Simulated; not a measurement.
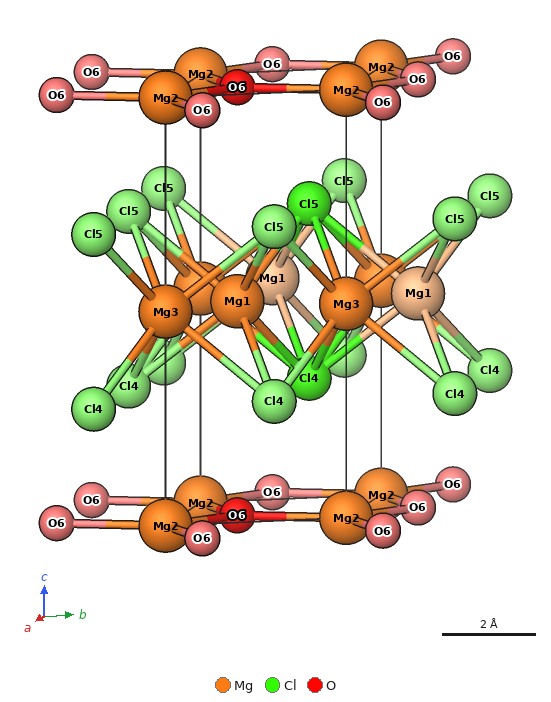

The starting structure (ball-and-stick view of the cell of the calculation, seen slightly off an axis; neighbours outside the cell are drawn fainter; atoms are numbered from 1 in the order of the input). An atom can appear more than once, as a periodic image.

# Run report: Mg$_{3}$Cl$_{2}$O, geometry relaxation (part 1 of 2)

- system: Mg$_{3}$Cl$_{2}$O (P-6m2, 6 atoms in the cell)
- method: DFT PBE, scalar-relativistic, plane waves, PAW, no spin polarisation

The structure was made by a generator, so it may or may not be a known phase. Figures and captions count atoms from 1; the log counts them from 0 in places.

Input
```yaml
crystal:
  lattice:
    - [4.120603656, 0.0, 0.0]
    - [-2.060301828, 3.568547445, 0.0]
    - [0.0, 0.0, 9.2782230517]
  atoms:
    - { symbol: Mg, position: [0.6666666667, 0.3333333333, 0.5] }
    - { symbol: Mg, position: [0.0, 0.0, 0.0] }
    - { symbol: Mg, position: [0.0, 0.0, 0.5] }
    - { symbol: Cl, position: [0.3333333333, 0.6666666667, 0.2959601759] }
    - { symbol: Cl, position: [0.3333333333, 0.6666666667, 0.7040398241] }
    - { symbol: O, position: [0.6666666667, 0.3333333333, 0.0] }
basis:
  ecutwfc: 420
kpoints:
  mp_grid: { grid: [12, 12, 4] }
hamiltonian:
  xc: pbe
scf:
  occupations: { method: gaussian, width: 0.1 }
output:
  forces: true
  stress: true
  eigenvalues: true
relax:
  adjacent_minimum: "off"
  f_tol: 0.01
  max_steps: 80
  cell: { stress_tol: 0.05 }
```

Hardware: 1 thread of AMD EPYC (Zen 5), 16 GiB of memory available, shared host.

Launched with:
```bash
dft run input.yaml --threads 1 --pin off --max-ram 2560MiB --backend cpu --events-out ev --progress --plain --runs-dir out
```

The program's output
```
Engine: dft, x86_64-unknown-linux-gnu
Pseudopotentials: kind: paw
Pseudopotential: Mg, paw, valence charge 10, recommended cutoff 420 eV (normal), Mg.paw
Pseudopotential: Cl, paw, valence charge 7, recommended cutoff 420 eV (normal), Cl.paw
Pseudopotential: O, paw, valence charge 6, recommended cutoff 420 eV (normal), O.paw
Functional definition: PBE
  parameter kappa = 0.804
  parameter beta = 0.06672455060314922
  exchange = pbe_x(kappa = kappa, mu = beta*pi^2/3)
  correlation = pbe_c(beta = beta)
Crystal: 6 atoms, lattice volume = 136.432 Å³
Basis set: ecut = 420 eV, 2623 PW (Γ), exchange–correlation on 60×60×128 points (8 copies of the dense FFT grid, shifted against one another)
Bands: 31, of which v1, the nominal top of the filled ones, is band 25 counted from 1 (24 counted from 0)
Symmetry: 12 space group operations
Space group: P-6m2 (ITA 187), of the structure as read, at distance tolerance 5.1e-5 Å
k-points: 57 of 576 (time reversal used)
Non-local potential: Mg, projectors of the file, l = 0: 3, l = 1: 2, l = 2: 1
Non-local potential: Cl, projectors of the file, l = 0: 2, l = 1: 2, l = 2: 2
Non-local potential: O, projectors of the file, l = 0: 2, l = 1: 2, l = 2: 1
PAW form: soft (Blöchl's): semilocal exchange-correlation on the pseudo side does not see the compensation charge
PAW one-centre angular grid: Mg, 110 points (default); XC on 64 Gauss nodes
PAW one-centre angular grid: Cl, 110 points (default); XC on 64 Gauss nodes
PAW one-centre angular grid: O, 110 points (default); XC on 64 Gauss nodes
Initial density: superposition of atomic densities (neutral atoms: chi_scale 0, normalization atom), corrected by the library's trained network
Initial wavefunctions: pseudopotential atomic-orbital guess
Functional: x = pbe(κ = 0.804, μ = 0.2195149727645171), c = pbe(β = 0.06672455060314922)
SCF iter   1: F=—  HF=-8497.757872 eV  |F-HF|=—  |Δ(HF+E_count)|=         —  Δρ=5.86e-3  dr2=2.28e-1  ethr=1.77e-3  ⟨swp⟩=7.4  Hψ=8458  notcnv=0
preconditioner: auto → LDOS  [metal: Δε(μ)=0.071 eV  Ē_g=9.349 eV  σ=0.100 eV  W_gap=0.39  n_scr=36 (ndim 8)  ℏωp=16.2 eV  f_vac=0.061  D(μ)=0.53/eV (n_scr^D=2)  β→1.0]
SCF iter   2: F=—  HF=-8497.845105 eV  |F-HF|=—  |Δ(HF+E_count)|=   8.72e-2  Δρ=2.91e-2  dr2=3.06e0  ethr=4.57e-4  ⟨swp⟩=3.0  Hψ=3023  notcnv=0  defer=90  recentre
SCF iter   3: F=—  HF=-8497.739819 eV  |F-HF|=—  |Δ(HF+E_count)|=   1.05e-1  Δρ=3.54e-3  dr2=7.89e-2  ethr=4.57e-4  ⟨swp⟩=2.4  Hψ=2539  notcnv=0  defer=89
SCF iter   4: F=—  HF=-8497.732511 eV  |F-HF|=—  |Δ(HF+E_count)|=   7.31e-3  Δρ=9.82e-4  dr2=3.68e-3  ethr=1.58e-4  ⟨swp⟩=2.0  Hψ=2415  notcnv=0  defer=88
SCF iter   5: F=—  HF=-8497.732177 eV  |F-HF|=—  |Δ(HF+E_count)|=   3.35e-4  Δρ=1.17e-4  dr2=3.07e-5  ethr=7.35e-6  ⟨swp⟩=2.0  Hψ=2070  notcnv=0  defer=88
SCF iter   6: F=—  HF=-8497.732173 eV  |F-HF|=—  |Δ(HF+E_count)|=   3.77e-6  Δρ=5.98e-5  dr2=4.35e-6  ethr=6.14e-8  ⟨swp⟩=2.0  Hψ=2427  notcnv=0  defer=88
SCF iter   7: F=—  HF=-8497.732173 eV  |F-HF|=—  |Δ(HF+E_count)|=   3.02e-7  Δρ=1.93e-5  dr2=8.68e-7  ethr=8.70e-9  ⟨swp⟩=2.0  Hψ=2303  notcnv=0  defer=88
SCF iter   8: F=-8497.732173 eV  HF=-8497.732173 eV  |F-HF|=5.74e-8  |Δ(HF+E_count)|=   2.04e-8  Δρ=6.79e-6  dr2=7.68e-8  ethr=2.00e-10  ⟨swp⟩=8.3  Hψ=7722  notcnv=0
SCF 1 converged in 8 iterations: F = -8497.732173 eV  dr2 = 7.68e-8
  greatest PAW one-centre occupation: 1.000 electrons in one spin orbital (limit 2), on the Mg atom at site 0 (counted from 0), in its partial waves of l = 0
relax step   1: F+E_penalty+E_count = -8497.73217268 eV  Δ(F+E_penalty+E_count) = +0.000e0 eV  max|allowed force component| = 3.500e-2 eV/Å  Δτ_max = 0.0000 Å  P = -0.046 GPa  Ω = 136.432 Å³  (8 SCF iters, dr2 threshold 1.00e-7 eV, accepted)
Crystal: 6 atoms, lattice volume = 136.492 Å³
Initial density: handed on by an earlier stage of this run
Initial wavefunctions: those handed on with the density
iter 1 solved again at ethr=1.33e-5 eV; its pass at ethr=3.10e-3 eV (dr2=6.66e-3 eV) is discarded
SCF iter   1: F=—  HF=-8497.733126 eV  |F-HF|=—  |Δ(HF+E_count)|=         —  Δρ=1.35e-3  dr2=6.76e-3  ethr=1.33e-5  ⟨swp⟩=1.0  Hψ=7004  notcnv=0
preconditioner: auto → LDOS  [metal: Δε(μ)=0.052 eV  Ē_g=9.260 eV  σ=0.100 eV  W_gap=0.28  n_scr=36 (ndim 8)  ℏωp=16.2 eV  f_vac=0.055  D(μ)=1.18/eV (n_scr^D=2)  β→1.0]
SCF iter   2: F=—  HF=-8497.732648 eV  |F-HF|=—  |Δ(HF+E_count)|=   4.78e-4  Δρ=1.19e-3  dr2=5.05e-3  ethr=1.33e-5  ⟨swp⟩=2.0  Hψ=2257  notcnv=0
SCF iter   3: F=—  HF=-8497.732515 eV  |F-HF|=—  |Δ(HF+E_count)|=   1.33e-4  Δρ=1.06e-4  dr2=2.11e-5  ethr=1.01e-5  ⟨swp⟩=1.0  Hψ=1767  notcnv=0
SCF iter   4: F=—  HF=-8497.732539 eV  |F-HF|=—  |Δ(HF+E_count)|=   2.42e-5  Δρ=6.31e-5  dr2=7.31e-6  ethr=4.22e-8  ⟨swp⟩=2.0  Hψ=2380  notcnv=0
SCF iter   5: F=—  HF=-8497.732538 eV  |F-HF|=—  |Δ(HF+E_count)|=   1.38e-6  Δρ=1.74e-5  dr2=2.72e-7  ethr=1.46e-8  ⟨swp⟩=2.0  Hψ=2310  notcnv=0
SCF iter   6: F=-8497.732539 eV  HF=-8497.732539 eV  |F-HF|=3.41e-9  |Δ(HF+E_count)|=   8.79e-7  Δρ=6.50e-6  dr2=6.24e-8  ethr=1.53e-10  ⟨swp⟩=6.0  Hψ=7052  notcnv=0
SCF 2 converged in 6 iterations: F = -8497.732539 eV  dr2 = 6.24e-8
relax step   2: F+E_penalty+E_count = -8497.73253870 eV  Δ(F+E_penalty+E_count) = -3.660e-4 eV  max|allowed force component| = 4.697e-3 eV/Å  Δτ_max = 0.0102 Å  P = +0.013 GPa  Ω = 136.492 Å³  energy of the carried Pulay correction = -3.437e-5 eV  (6 SCF iters, dr2 threshold 7.66e-8 eV, accepted)
Crystal: 6 atoms, lattice volume = 136.684 Å³
iter 1 solved again at ethr=3.31e-6 eV; its pass at ethr=3.10e-3 eV (dr2=1.66e-3 eV) is discarded
SCF iter   1: F=—  HF=-8497.732667 eV  |F-HF|=—  |Δ(HF+E_count)|=         —  Δρ=6.67e-4  dr2=1.68e-3  ethr=3.31e-6  ⟨swp⟩=1.0  Hψ=6928  notcnv=0
preconditioner: auto → LDOS  [metal: Δε(μ)=0.039 eV  Ē_g=9.259 eV  σ=0.100 eV  W_gap=0.22  n_scr=36 (ndim 8)  ℏωp=16.2 eV  f_vac=0.056  D(μ)=1.30/eV (n_scr^D=2)  β→1.0]
SCF iter   2: F=—  HF=-8497.732540 eV  |F-HF|=—  |Δ(HF+E_count)|=   1.27e-4  Δρ=5.21e-4  dr2=9.20e-4  ethr=3.31e-6  ⟨swp⟩=2.0  Hψ=2193  notcnv=0
SCF iter   3: F=—  HF=-8497.732529 eV  |F-HF|=—  |Δ(HF+E_count)|=   1.13e-5  Δρ=4.93e-5  dr2=2.66e-6  ethr=1.84e-6  ⟨swp⟩=1.4  Hψ=1788  notcnv=0
SCF iter   4: F=—  HF=-8497.732523 eV  |F-HF|=—  |Δ(HF+E_count)|=   6.51e-6  Δρ=1.45e-5  dr2=5.15e-7  ethr=5.32e-9  ⟨swp⟩=2.2  Hψ=2457  notcnv=0
SCF iter   5: F=—  HF=-8497.732523 eV  |F-HF|=—  |Δ(HF+E_count)|=   2.37e-7  Δρ=1.16e-5  dr2=1.84e-7  ethr=1.03e-9  ⟨swp⟩=2.0  Hψ=2433  notcnv=0
SCF iter   6: F=-8497.732523 eV  HF=-8497.732523 eV  |F-HF|=7.93e-10  |Δ(HF+E_count)|=   2.02e-8  Δρ=1.76e-6  dr2=5.83e-9  ethr=1.57e-11  ⟨swp⟩=3.2  Hψ=6870  notcnv=0
SCF 3 converged in 6 iterations: F = -8497.732523 eV  dr2 = 5.83e-9
relax step   3: F+E_penalty+E_count = -8497.73252277 eV  Δ(F+E_penalty+E_count) = +1.593e-5 eV  max|allowed force component| = 5.755e-4 eV/Å  Δτ_max = 0.0044 Å  P = +0.016 GPa  Ω = 136.684 Å³  energy of the carried Pulay correction = -1.446e-4 eV  (6 SCF iters, dr2 threshold 7.84e-9 eV, accepted)
Crystal: 6 atoms, lattice volume = 137.266 Å³
iter 1 solved again at ethr=1.68e-5 eV; its pass at ethr=3.10e-3 eV (dr2=8.38e-3 eV) is discarded
SCF iter   1: F=—  HF=-8497.733074 eV  |F-HF|=—  |Δ(HF+E_count)|=         —  Δρ=1.49e-3  dr2=8.65e-3  ethr=1.68e-5  ⟨swp⟩=2.8  Hψ=8258  notcnv=0
preconditioner: auto → LDOS  [metal: Δε(μ)=0.056 eV  Ē_g=9.268 eV  σ=0.100 eV  W_gap=0.31  n_scr=36 (ndim 8)  ℏωp=16.2 eV  f_vac=0.059  D(μ)=1.15/eV (n_scr^D=2)  β→1.0]
SCF iter   2: F=—  HF=-8497.732594 eV  |F-HF|=—  |Δ(HF+E_count)|=   4.79e-4  Δρ=1.49e-3  dr2=7.72e-3  ethr=1.68e-5  ⟨swp⟩=2.0  Hψ=2288  notcnv=0
SCF iter   3: F=—  HF=-8497.732313 eV  |F-HF|=—  |Δ(HF+E_count)|=   2.81e-4  Δρ=1.48e-4  dr2=5.35e-5  ethr=1.54e-5  ⟨swp⟩=1.0  Hψ=1767  notcnv=0
SCF iter   4: F=—  HF=-8497.732333 eV  |F-HF|=—  |Δ(HF+E_count)|=   1.97e-5  Δρ=9.61e-5  dr2=1.32e-5  ethr=1.07e-7  ⟨swp⟩=2.0  Hψ=2630  notcnv=0
SCF iter   5: F=—  HF=-8497.732334 eV  |F-HF|=—  |Δ(HF+E_count)|=   1.62e-6  Δρ=2.77e-5  dr2=1.84e-6  ethr=2.64e-8  ⟨swp⟩=2.0  Hψ=2195  notcnv=0
SCF iter   6: F=—  HF=-8497.732337 eV  |F-HF|=—  |Δ(HF+E_count)|=   2.52e-6  Δρ=1.05e-5  dr2=1.96e-7  ethr=3.67e-9  ⟨swp⟩=2.0  Hψ=2115  notcnv=0
SCF iter   7: F=-8497.732337 eV  HF=-8497.732337 eV  |F-HF|=3.02e-9  |Δ(HF+E_count)|=   3.40e-9  Δρ=1.83e-6  dr2=7.65e-9  ethr=1.99e-11  ⟨swp⟩=4.0  Hψ=6575  notcnv=0
SCF 4 converged in 7 iterations: F = -8497.732337 eV  dr2 = 7.65e-9
relax step   4: F+E_penalty+E_count = -8497.73233680 eV  Δ(F+E_penalty+E_count) = +1.860e-4 eV  max|allowed force component| = 4.408e-3 eV/Å  Δτ_max = 0.0099 Å  P = +0.001 GPa  Ω = 137.266 Å³  energy of the carried Pulay correction = -4.778e-4 eV  (7 SCF iters, dr2 threshold 9.96e-9 eV, accepted)
Initial wavefunctions: pseudopotential atomic-orbital guess (no wavefunctions were taken with the density)
iter 1 solved again at ethr=2.42e-6 eV; its pass at ethr=3.10e-3 eV (dr2=1.21e-3 eV) is discarded
SCF iter   1: F=—  HF=-8497.732874 eV  |F-HF|=—  |Δ(HF+E_count)|=         —  Δρ=4.19e-5  dr2=5.98e-7  ethr=2.42e-6  ⟨swp⟩=2.8  Hψ=12026  notcnv=0
eigensolver tolerance schedule: the retry pair's looser diagonalisation over-reported the residual by 2019.67 of it (diagonalisation noise at an unbounded share of the residual, at the tolerance the schedule requests for it); recorded, not acted on — ethr = c·dr2/N_el stays at c = 1.0e-1
preconditioner: auto → LDOS  [metal: Δε(μ)=0.028 eV  Ē_g=9.254 eV  σ=0.100 eV  W_gap=0.16  n_scr=36 (ndim 8)  ℏωp=16.2 eV  f_vac=0.058  D(μ)=1.41/eV (n_scr^D=4)  β→1.0]
SCF iter   2: F=—  HF=-8497.732910 eV  |F-HF|=—  |Δ(HF+E_count)|=   3.63e-5  Δρ=3.26e-5  dr2=1.80e-6  ethr=1.20e-9  ⟨swp⟩=2.6  Hψ=3335  notcnv=0
SCF iter   3: F=—  HF=-8497.732910 eV  |F-HF|=—  |Δ(HF+E_count)|=   1.54e-7  Δρ=2.74e-6  dr2=9.52e-9  ethr=1.20e-9  ⟨swp⟩=2.0  Hψ=2394  notcnv=0
SCF iter   4: F=—  HF=-8497.732910 eV  |F-HF|=—  |Δ(HF+E_count)|=   6.85e-9  Δρ=2.33e-6  dr2=8.14e-9  ethr=1.90e-11  ⟨swp⟩=2.0  Hψ=2607  notcnv=0
SCF iter   5: F=—  HF=-8497.732910 eV  |F-HF|=—  |Δ(HF+E_count)|=   1.76e-9  Δρ=4.19e-7  dr2=3.37e-10  ethr=1.63e-11  ⟨swp⟩=2.0  Hψ=2387  notcnv=0
SCF iter   6: F=-8497.732910 eV  HF=-8497.732910 eV  |F-HF|=6.00e-11  |Δ(HF+E_count)|=  1.93e-10  Δρ=7.66e-8  dr2=2.73e-12  ethr=1.00e-12  ⟨swp⟩=5.0  Hψ=5849  notcnv=0
SCF 5 converged in 6 iterations: F = -8497.732910 eV  dr2 = 2.73e-12
relax step   5: F+E_penalty+E_count = -8497.73291017 eV  Δ(F+E_penalty+E_count) = -5.734e-4 eV  max|allowed force component| = 4.401e-3 eV/Å  Δτ_max = 0.0000 Å  P = +0.008 GPa  Ω = 137.266 Å³  stress off target by 5.08e-2 GPa  SCF on the basis re-selected at this cell (its energy is not comparable with the rows above)  (6 SCF iters)
basis re-selected at this cell: Δ(F+E_penalty+E_count) = -5.734e-4 eV, ΔP = +0.007 GPa vs the last step (what re-selecting the basis moved, of the pressure what is left beyond the Pulay correction that the steps carried, after the strain that the cell walked since its last selection, with what the two solves' SCF thresholds leave and, on support functions, any second-order correction that the steps lacked; it is no measure of the basis error at this ecutwfc). This SCF's stress stands 5.08e-2 GPa from its target on what of the cell is left free (relax.cell.stress_tol is 5.00e-2 GPa) and its largest allowed force component is 4.40e-3 eV/Å (relax.f_tol is 1.00e-2 eV/Å): not within both, so this SCF does not close the relaxation
Crystal: 6 atoms, lattice volume = 137.636 Å³
Basis set: ecut = 420 eV, 2671 PW (Γ), exchange–correlation on 60×60×128 points (8 copies of the dense FFT grid, shifted against one another)
iter 1 solved again at ethr=5.28e-6 eV; its pass at ethr=3.10e-3 eV (dr2=2.64e-3 eV) is discarded
SCF iter   1: F=—  HF=-8497.732958 eV  |F-HF|=—  |Δ(HF+E_count)|=         —  Δρ=8.43e-4  dr2=2.71e-3  ethr=5.28e-6  ⟨swp⟩=2.3  Hψ=8030  notcnv=0
preconditioner: auto → LDOS  [metal: Δε(μ)=0.045 eV  Ē_g=9.260 eV  σ=0.100 eV  W_gap=0.25  n_scr=36 (ndim 8)  ℏωp=16.1 eV  f_vac=0.060  D(μ)=1.26/eV (n_scr^D=2)  β→1.0]
SCF iter   2: F=—  HF=-8497.732749 eV  |F-HF|=—  |Δ(HF+E_count)|=   2.09e-4  Δρ=7.31e-4  dr2=1.78e-3  ethr=5.28e-6  ⟨swp⟩=2.0  Hψ=2276  notcnv=0
SCF iter   3: F=—  HF=-8497.732728 eV  |F-HF|=—  |Δ(HF+E_count)|=   2.19e-5  Δρ=6.17e-5  dr2=3.63e-6  ethr=3.55e-6  ⟨swp⟩=1.5  Hψ=1796  notcnv=0
SCF iter   4: F=—  HF=-8497.732742 eV  |F-HF|=—  |Δ(HF+E_count)|=   1.43e-5  Δρ=4.00e-5  dr2=1.95e-6  ethr=7.26e-9  ⟨swp⟩=2.0  Hψ=2845  notcnv=0
SCF iter   5: F=—  HF=-8497.732742 eV  |F-HF|=—  |Δ(HF+E_count)|=   3.79e-7  Δρ=8.63e-6  dr2=1.36e-7  ethr=3.89e-9  ⟨swp⟩=2.0  Hψ=2362  notcnv=0
SCF iter   6: F=—  HF=-8497.732742 eV  |F-HF|=—  |Δ(HF+E_count)|=   1.08e-9  Δρ=4.27e-6  dr2=2.72e-8  ethr=2.72e-10  ⟨swp⟩=2.0  Hψ=2339  notcnv=0
SCF iter   7: F=-8497.732742 eV  HF=-8497.732742 eV  |F-HF|=1.15e-10  |Δ(HF+E_count)|=  5.48e-10  Δρ=9.15e-7  dr2=1.16e-9  ethr=1.29e-11  ⟨swp⟩=4.0  Hψ=5765  notcnv=0
SCF 6 converged in 7 iterations: F = -8497.732742 eV  dr2 = 1.16e-9
relax step   6: F+E_penalty+E_count = -8497.73274223 eV  Δ(F+E_penalty+E_count) = +1.679e-4 eV  max|allowed force component| = 2.163e-3 eV/Å  Δτ_max = 0.0051 Å  P = -0.004 GPa  Ω = 137.636 Å³  energy of the carried Pulay correction = -2.281e-4 eV  (7 SCF iters, dr2 threshold 6.44e-9 eV, accepted)
iter 1 solved again at ethr=2.45e-6 eV; its pass at ethr=3.10e-3 eV (dr2=1.22e-3 eV) is discarded
```

Run time: the PBE cell relaxation behind this (6 atoms in its input) took 35 s on one thread of AMD EPYC 9R45 (Zen 5). The machine was shared with other jobs. The program was a development build.
